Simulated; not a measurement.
Run report: MnW$_{3}$B$_{4}$, single-point calculation

MnW$_{3}$B$_{4}$ (Pmm2, 8 atoms in the cell), computed with DFT PBEsol, scalar-relativistic, plane waves, PAW, spin-polarised.

The structure derives from a Materials Project entry. Figures and captions count atoms from 1; the log counts them from 0 in places.

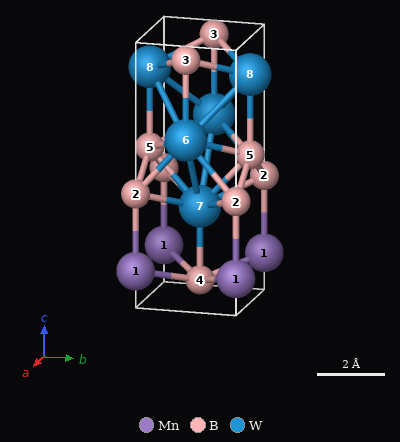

Figure 1. The input geometry (ball-and-stick view of the cell of the calculation, seen slightly off an axis; atoms are numbered from 1 in the order of the input). An atom can appear more than once, as a periodic image.

**Results in brief**

- outcome: converged
- space group (tolerance 0.01 Å): Pmm2 (25)
- electrons treated: 69
- free energy: −35252.6637 eV
- Fermi energy: 20.437 eV
- gap on the k-point mesh: none (metallic)
- net moment of the cell: 2.17 μB
- integrated absolute moment: 2.40 μB
- pressure: −5.86 GPa
- largest force (length of the vector): 0.281 eV/Å
- hardware: 2 threads of Arm Neoverse N1, 98 GiB of memory available, shared host
- wall time: 4.4 min (CPU time 8.3 min)
- peak memory: 0.92 GiB

**Remarks**

Spin–orbit coupling is left out, which matters for W. The cell is under a tension of 5.9 GPa at this level, so it is not at its equilibrium volume.

**Input**
```yaml
crystal:
  lattice:
    - [3.06975826, 0.0, 0.0]
    - [0.0, 3.14094898, 0.0]
    - [0.0, 0.0, 8.27452984]
  atoms:
    - { symbol: Mn, position: [0.0, 0.0, 0.138589], spin: 1.94 }
    - { symbol: B, position: [0.0, 0.0, 0.42999791] }
    - { symbol: B, position: [0.0, 0.5, 0.94795975], spin: -0.01 }
    - { symbol: B, position: [0.5, 0.5, 0.07147171], spin: -0.02 }
    - { symbol: B, position: [0.5, 0.0, 0.55735425] }
    - { symbol: W, position: [0.0, 0.5, 0.64622872], spin: 0.03 }
    - { symbol: W, position: [0.5, 0.5, 0.34862748], spin: 0.05 }
    - { symbol: W, position: [0.5, 0.0, 0.85977218], spin: 0.01 }
magnetization:
  spin_polarized: true
basis:
  ecutwfc: 420
  fft_grid_basis: typed
kpoints:
  mp_grid: { grid: [12, 12, 4] }
hamiltonian:
  xc: pbesol
  pseudopotentials: { kind: paw }
scf:
  occupations: { method: gaussian, width: 0.05 }
output:
  forces: true
  stress: true
  eigenvalues: true
  bader: true
  write_density: true
  volumetric_format: npy
  populations: true
```

Run as:
```bash
dft run input.yaml --threads 2 --pin off --max-ram 4096MiB --backend cpu --events-out ev --progress --plain --runs-dir out
```

**The program's output**
```
Engine: dft, aarch64-unknown-linux-gnu
Pseudopotentials: kind: paw
Pseudopotential: Mn, paw, valence charge 15, recommended cutoff 420 eV (normal), Mn.paw
Pseudopotential: B, paw, valence charge 3, recommended cutoff 420 eV (normal), B.paw
Pseudopotential: W, paw, valence charge 14, recommended cutoff 420 eV (normal), W.paw
Functional definition: PBEsol
  exchange = pbesol_x
  correlation = pbesol_c
Crystal: 8 atoms, lattice volume = 79.783 Å³
Basis set: ecut = 420 eV, 1559 PW (Γ), exchange–correlation on 48×48×120 points (8 copies of the dense FFT grid, shifted against one another)
Bands: 44, of which v1, the nominal top of the filled ones, is band 35 counted from 1 (34 counted from 0)
Symmetry: 4 space group operations
Space group: Pmm2 (ITA 25), of the structure as read, at distance tolerance 4.3e-5 Å
Magnetic group: BNS 25.57 (UNI 155), of the structure as read, at distance tolerance 4.3e-5 Å
k-points: 147 of 576 (time reversal used)
Non-local potential: Mn, projectors of the file, l = 0: 3, l = 1: 2, l = 2: 3, l = 3: 1
Non-local potential: B, projectors of the file, l = 0: 2, l = 1: 2, l = 2: 1
Non-local potential: W, projectors of the file, l = 0: 3, l = 1: 2, l = 2: 2, l = 3: 1
PAW form: soft (Blöchl's): semilocal exchange-correlation on the pseudo side does not see the compensation charge
PAW frozen core: Mn, regenerated for the run's functional, and the local potential with it (the file was generated under x = pbe(κ = 0.804, μ = 0.2195149727645171), c = pbe(β = 0.06672455060314922))
PAW frozen core: B, regenerated for the run's functional, and the local potential with it (the file was generated under x = pbe(κ = 0.804, μ = 0.2195149727645171), c = pbe(β = 0.06672455060314922))
PAW frozen core: W, regenerated for the run's functional, and the local potential with it (the file was generated under x = pbe(κ = 0.804, μ = 0.2195149727645171), c = pbe(β = 0.06672455060314922))
PAW one-centre angular grid: Mn, 590 points (default); XC on 64 Gauss nodes
PAW one-centre angular grid: B, 110 points (default); XC on 64 Gauss nodes
PAW one-centre angular grid: W, 590 points (default); XC on 64 Gauss nodes
Initial density: superposition of atomic densities (chi_scale 0.1, normalization cell, long waves kept (reshape's long-wave potential 0.43 eV rms))
Starting moments: Σ|m| = 2.06 μB on 6 of 8 sites
Initial wavefunctions: pseudopotential atomic-orbital guess
Functional: x = pbesol(κ = 0.804, μ = 0.12345679012345678), c = pbesol(β = 0.046)
SCF iter   1: F=—  HF=-35241.977770 eV  |F-HF|=—  |Δ(HF+E_count)|=         —  Δρ=5.64e-2 (↑5.64e-2 ↓5.42e-2)  dr2=4.08e1  dr2_m=6.78e-2  M=1.789 μB ∫|m|=1.971 μB  β_m=0.30  ethr=3.10e-3  ⟨swp⟩=6.1  Hψ=48877  notcnv=0  defer=43
Mixer restart at iter 1: flushing history
preconditioner: auto → Kerker (q_TF=auto, 2.663 Å⁻¹)  [metal: Δε(μ)=0.010 eV  Ē_g=8.015 eV  σ=0.050 eV  W_gap=0.12  n_scr=26 (ndim 8)  ℏωp=25.3 eV  f_vac=0.000  D(μ)=3.14/eV (n_scr^D=26)]
spin=Collinear: Kerker preconditioning applied to the charge; magnetization (m = ρ↑ − ρ↓) channel mixes plain (no charge-response kernel on spin).
SCF iter   2: F=—  HF=-35248.342547 eV  |F-HF|=—  |Δ(HF+E_count)|=    6.36e0  Δρ=3.98e-2 (↑3.84e-2 ↓3.98e-2)  dr2=2.78e1  dr2_m=3.53e-2  M=1.788 μB ∫|m|=1.946 μB  β_m=0.65  ethr=3.10e-3  ⟨swp⟩=3.1  Hψ=23295  notcnv=0  defer=974
SCF iter   3: F=—  HF=-35252.506389 eV  |F-HF|=—  |Δ(HF+E_count)|=    4.16e0  Δρ=2.00e-2 (↑2.00e-2 ↓1.24e-2)  dr2=5.69e0  dr2_m=2.27e-2  M=1.907 μB ∫|m|=2.065 μB  β_m=0.66  ethr=3.10e-3  ⟨swp⟩=4.4  Hψ=29137  notcnv=0  defer=826
SCF iter   4: F=—  HF=-35251.654832 eV  |F-HF|=—  |Δ(HF+E_count)|=   8.52e-1  Δρ=2.81e-2 (↑2.81e-2 ↓2.41e-2)  dr2=2.02e0  dr2_m=4.44e-3  M=1.938 μB ∫|m|=2.100 μB  β_m=0.58  ethr=3.10e-3  ⟨swp⟩=3.7  Hψ=24782  notcnv=0  defer=709
SCF iter   5: F=—  HF=-35252.531267 eV  |F-HF|=—  |Δ(HF+E_count)|=   8.76e-1  Δρ=1.37e-2 (↑6.12e-3 ↓1.37e-2)  dr2=3.57e-1  dr2_m=1.44e-2  M=2.042 μB ∫|m|=2.217 μB  β_m=0.79  ethr=2.93e-3  ⟨swp⟩=2.9  Hψ=18656  notcnv=0  defer=670
SCF iter   6: F=—  HF=-35252.667829 eV  |F-HF|=—  |Δ(HF+E_count)|=   1.37e-1  Δρ=5.70e-3 (↑5.70e-3 ↓2.00e-3)  dr2=2.52e-2  dr2_m=9.67e-3  M=2.151 μB ∫|m|=2.353 μB  β_m=0.90  ethr=5.17e-4  ⟨swp⟩=3.4  Hψ=26087  notcnv=0  defer=684
SCF iter   7: F=—  HF=-35252.663707 eV  |F-HF|=—  |Δ(HF+E_count)|=   4.12e-3  Δρ=1.29e-3 (↑1.29e-3 ↓2.85e-4)  dr2=3.09e-3  dr2_m=2.84e-4  M=2.172 μB ∫|m|=2.389 μB  β_m=0.92  ethr=3.65e-5  ⟨swp⟩=2.1  Hψ=17654  notcnv=0  defer=695
SCF iter   8: F=—  HF=-35252.663660 eV  |F-HF|=—  |Δ(HF+E_count)|=   4.66e-5  Δρ=2.49e-4 (↑2.49e-4 ↓1.91e-4)  dr2=1.52e-4  dr2_m=1.55e-6  M=2.171 μB ∫|m|=2.392 μB  β_m=0.96  ethr=4.48e-6  ⟨swp⟩=2.0  Hψ=14468  notcnv=0  defer=698
SCF iter   9: F=—  HF=-35252.663727 eV  |F-HF|=—  |Δ(HF+E_count)|=   6.68e-5  Δρ=1.13e-4 (↑7.86e-5 ↓1.13e-4)  dr2=3.94e-5  dr2_m=3.84e-7  M=2.170 μB ∫|m|=2.390 μB  β_m=0.98  ethr=2.21e-7  ⟨swp⟩=2.0  Hψ=17401  notcnv=0  defer=698
SCF iter  10: F=—  HF=-35252.663725 eV  |F-HF|=—  |Δ(HF+E_count)|=   1.60e-6  Δρ=2.31e-5 (↑2.31e-5 ↓2.05e-5)  dr2=2.54e-7  dr2_m=2.83e-7  M=2.170 μB ∫|m|=2.390 μB  β_m=0.99  ethr=5.70e-8  ⟨swp⟩=2.1  Hψ=16168  notcnv=0  defer=698
SCF iter  11: F=—  HF=-35252.663726 eV  |F-HF|=—  |Δ(HF+E_count)|=   1.79e-7  Δρ=7.29e-6 (↑6.63e-6 ↓7.29e-6)  dr2=2.96e-7  dr2_m=1.05e-9  M=2.170 μB ∫|m|=2.390 μB  β_m=0.99  ethr=3.68e-10  ⟨swp⟩=2.0  Hψ=21982  notcnv=0  defer=698
SCF iter  12: F=—  HF=-35252.663726 eV  |F-HF|=—  |Δ(HF+E_count)|=   2.50e-9  Δρ=1.35e-6 (↑1.11e-6 ↓1.35e-6)  dr2=1.62e-8  dr2_m=8.41e-11  M=2.170 μB ∫|m|=2.390 μB  β_m=1.00  ethr=3.68e-10  ⟨swp⟩=2.0  Hψ=16386  notcnv=0  defer=698
SCF iter  13: F=-35252.663726 eV  HF=-35252.663726 eV  |F-HF|=5.01e-9  |Δ(HF+E_count)|=  2.40e-10  Δρ=1.27e-6 (↑9.79e-7 ↓1.27e-6)  dr2=5.44e-9  dr2_m=2.20e-11  M=2.170 μB ∫|m|=2.390 μB  ethr=2.35e-11  ⟨swp⟩=10.4  Hψ=52073  notcnv=0
SCF 1 converged in 13 iterations: F = -35252.663726 eV  dr2 = 5.44e-9
  greatest PAW one-centre occupation: 1.001 electrons in one spin orbital (limit 2), on the Mn atom at site 0 (counted from 0), in its partial waves of l = 1
```

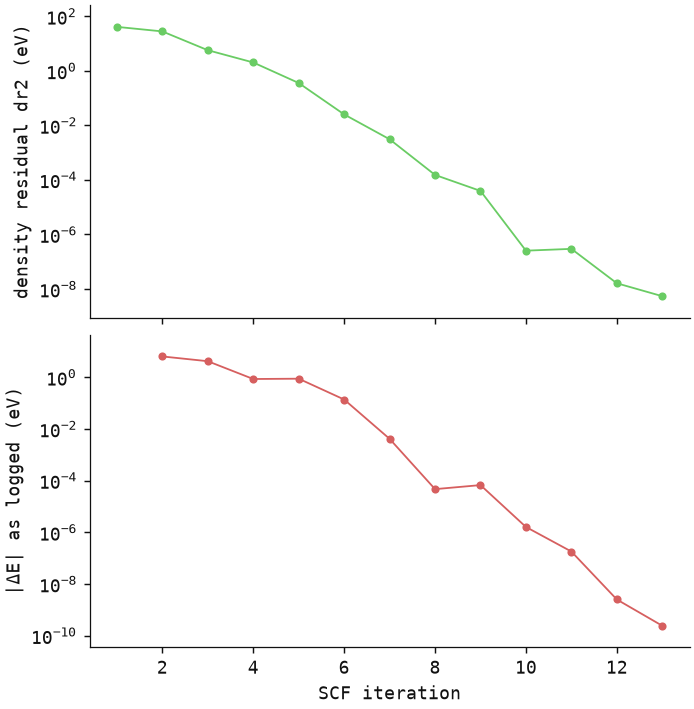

Figure 2. Convergence of the self-consistent field: density residual dr2 and size of the energy change against the SCF iteration. The residual falls almost steadily, with no more than small rises.

```
SCF converged after 13 iterations
Magnetization: 2.1696 μB (35.5848 up, 33.4152 down)
Absolute magnetization: 2.3953 μB (∫|ρ↑−ρ↓|, with the PAW one-centre terms)
Spin contamination: 0.1451 ħ² per cell (⟨S²⟩ above its minimum at these occupations)
Per-site moments (μB) at R_I (Å): [(1.9107657088912684, 0.9181695993134525), (0.002466172131133521, 0.7680011744487572), (-0.013273232136388296, 0.7606509943943567), (-0.021905270233641493, 0.7606509943943567), (0.0020646399530740342, 0.7680011744487572), (0.032365706490093814, 0.9552781366684177), (0.05138834308789909, 0.9460001467921852), (0.014808437482296327, 0.9545362075984675)]
Free energy (F): -35252.663726 eV
Harris-Foulkes:  -35252.663726 eV  (|F-HF|=5.01e-9)
Internal energy: -35252.659694 eV  (E = F + TS)
E sigma→0 (E₀):  -35252.661710 eV
Entropy (-TS):   -0.004032 eV (-0.504 meV/atom)
Fermi energy:    20.436549 eV
--- Per-component energies (eV) ---
  E_band       = -364.059432
  E_kinetic    = 1865.541833
  E_local      = -3909.662892  (includes V_loc(G=0)·N_el)
  E_nonlocal   = 293.748434
  E_hartree    = 1549.760430
  E_xc         = -1043.754910
  E_vxc        = -1022.899754  (∫ρ·V_xc dr)
  E_paw        = -26880.470401  (= ΣΔE_a)
  E_vpaw       = -690.311196  (= ΣTr[D̂ρ^β])
  E_aug_tail   = -0.000227  (compensation charges beyond the density's cutoff)
  E_ewald      = -7128.715831
  E_core_change = 0.893871  (= ΣΔE_core)
  E_smearing   = -0.004032  (= −TS)
  E_closure    = 0.000000  (closes the sum)
  Σ components = -35252.663726   (vs F -35252.663726, Δ=0.00e0)
--- Forces (eV/Å), atoms counted from 1 ---
  atom   1  Mn     0.00000000     0.00000000    -0.28115606
  atom   2  B      0.00000000     0.00000000    -0.11246625
  atom   3  B      0.00000000     0.00000000     0.25246674
  atom   4  B      0.00000000     0.00000000     0.03950507
  atom   5  B      0.00000000     0.00000000    -0.00783408
  atom   6  W      0.00000000     0.00000000    -0.01912330
  atom   7  W      0.00000000     0.00000000     0.01337547
  atom   8  W      0.00000000     0.00000000     0.11522870
  max |Σ_I F_I| component: 3.71e-6 eV/Å
--- Stress (GPa, compression-positive) ---
       -5.631138       0.000000       0.000000
        0.000000      -6.204874       0.000000
        0.000000       0.000000      -5.740097
  P = ⅓ Tr σ = -5.8587 GPa (-58.587 kbar)
--- Band table (eV; the first three rows and the last of 294) ---
  k-point 0 ↑: bands = ["-59.6736", "-54.0045", "-53.9086", "-53.7983", "-28.5642", "-28.5480", "-28.5459", "-18.5828", "-18.3669", "-18.2764", "-18.2154", "-18.0654", "-18.0183", "-17.9955", "-17.9543", "-17.9160", "6.5571", "7.8759", "10.6337", "12.0226", "15.0077", "15.2903", "15.6718", "15.8977", "15.9865", "16.0241", "16.2318", "16.4082", "17.0831", "17.7734", "18.8791", "18.9030", "19.2716", "20.0773", "20.1614", "20.2277", "21.0702", "21.4685", "21.4710", "22.1203", "22.2100", "22.4502", "23.8817", "24.2742"]
  k-point 1 ↑: bands = ["-59.6736", "-54.0045", "-53.9086", "-53.7983", "-28.5642", "-28.5480", "-28.5459", "-18.5844", "-18.3669", "-18.2765", "-18.2111", "-18.0655", "-18.0183", "-17.9952", "-17.9571", "-17.9163", "6.6765", "7.6433", "10.8680", "11.9348", "14.8709", "15.2982", "15.6691", "15.8865", "16.0032", "16.2393", "16.2442", "16.3928", "17.2494", "17.5747", "18.8846", "19.0465", "19.2557", "19.8676", "20.1292", "20.1996", "20.5004", "21.3341", "21.5207", "22.3313", "22.4195", "22.8042", "23.7920", "24.2290"]
  k-point 2 ↑: bands = ["-59.6736", "-54.0045", "-53.9086", "-53.7983", "-28.5642", "-28.5480", "-28.5459", "-18.5860", "-18.3669", "-18.2766", "-18.2067", "-18.0656", "-18.0182", "-17.9949", "-17.9599", "-17.9165", "6.8771", "7.3430", "11.1418", "11.7932", "14.7546", "15.2756", "15.8028", "15.8760", "16.0215", "16.2462", "16.3503", "16.3757", "17.3421", "17.4614", "18.8903", "19.2413", "19.2804", "19.6538", "20.0214", "20.0960", "20.1727", "21.1952", "21.5747", "22.3857", "22.4749", "23.5547", "23.6739", "23.9132"]
  k-point 146 ↓: bands = ["-57.4601", "-53.9329", "-53.8994", "-53.7416", "-26.4779", "-26.4253", "-26.3569", "-18.6514", "-18.6338", "-18.3724", "-18.2516", "-18.2229", "-18.2014", "-18.1666", "-18.0824", "-17.9628", "10.3460", "10.4469", "10.6775", "11.2966", "14.2706", "14.3193", "14.4961", "14.5824", "15.3486", "15.3877", "15.9373", "16.3688", "17.4450", "17.4941", "18.0551", "18.1527", "21.6876", "22.0724", "22.4936", "22.8778", "22.9388", "23.2672", "23.4234", "23.4920", "24.1006", "24.6561", "25.4235", "26.3699"]
--- Löwdin populations: 8 sites ---
  site symbol       q [e]    m [muB]
     0     Mn     14.2886     2.0846
     1      B      3.5503     0.0004
     2      B      3.5656    -0.0203
     3      B      3.5854    -0.0427
     4      B      3.5318     0.0028
     5      W     13.4040     0.0508
     6      W     13.3906     0.0719
     7      W     13.3839     0.0222
  spilling = 0.004345 (of n_electrons = 69.000000)
--- Bader charges: 8 sites ---
  site symbol  charge [e]  shift [e]    m [muB]
     0     Mn      0.6003     0.0026     2.0539
     1      B     -0.7202     0.0010     0.0140
     2      B     -0.7290     0.0008    -0.0140
     3      B     -0.6059     0.0021    -0.0266
     4      B     -0.7225     0.0004     0.0108
     5      W      0.7001     0.0004     0.0502
     6      W      0.7585     0.0010     0.0618
     7      W      0.7188     0.0004     0.0196
  estimated error of the sums over rays = 1.1e-3 e
```

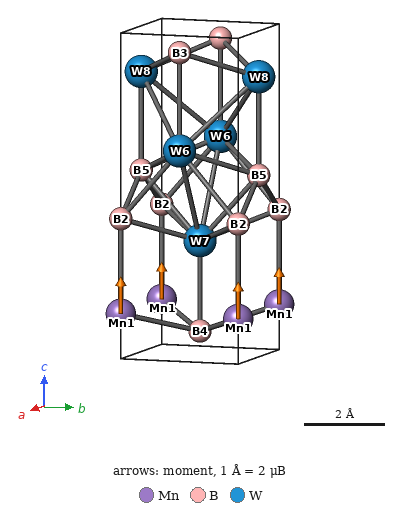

Figure 3. Magnetic moments of the sites as orange arrows (ball-and-stick view of the cell of the calculation, seen slightly off an axis; atoms are numbered from 1 in the order of the input); small moments hardly show. The run is collinear, so the axis drawn is arbitrary. Site moments: Mn1 (1.91 μB); W7 (0.05 μB). They are counted near the atoms and needn't add up to the moment of the cell.

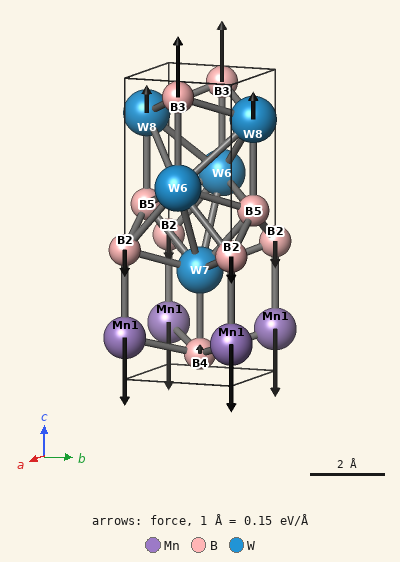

Figure 4. Forces on the atoms as black arrows (ball-and-stick view of the cell of the calculation, seen slightly off an axis; atoms are numbered from 1 in the order of the input); the smallest are left out. The largest act on Mn1 (0.28 eV/Å); B3 (0.25 eV/Å); W8 (0.12 eV/Å); B2 (0.11 eV/Å). The geometry is not a stationary point of this energy.

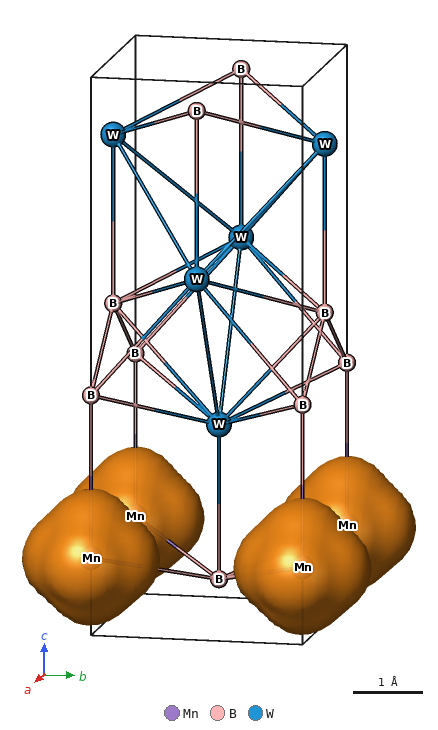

Figure 5. Isosurface of the magnetisation density (up minus down) at +0.1 e/Å³ (orange), seen slightly off an axis. Sticks mark near contacts. The outline is the cell set on symmetry axes. The cell of the calculation (8 atoms) carries 2.2 μB net. In a PAW calculation such maps are meaningful between the atoms, not at the nuclei.

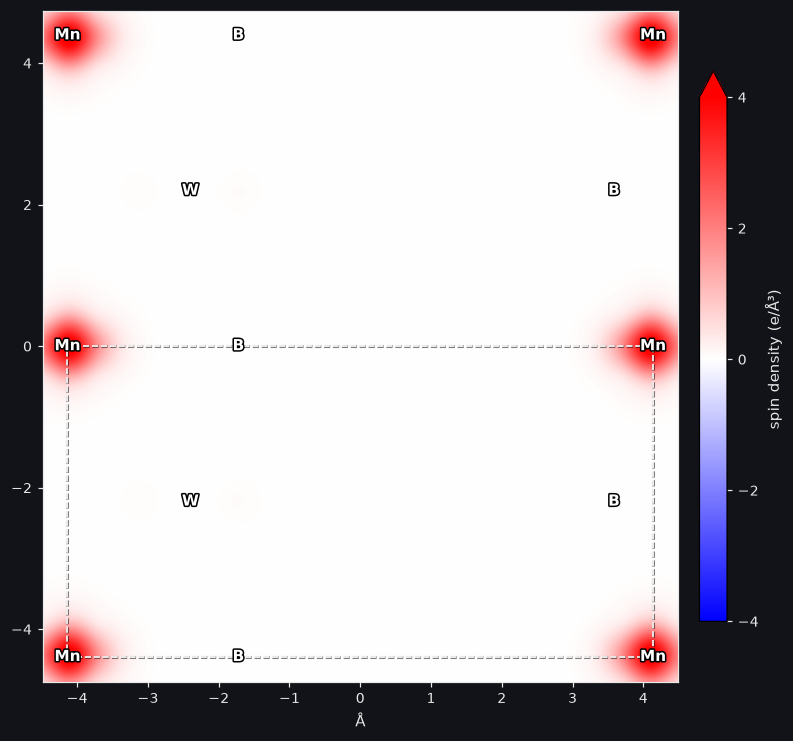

Figure 6. Magnetisation density (up minus down) on the (110) plane of the conventional cell. Atoms in the plane: Mn, B and W. The cell of the calculation (8 atoms) carries 2.2 μB net.
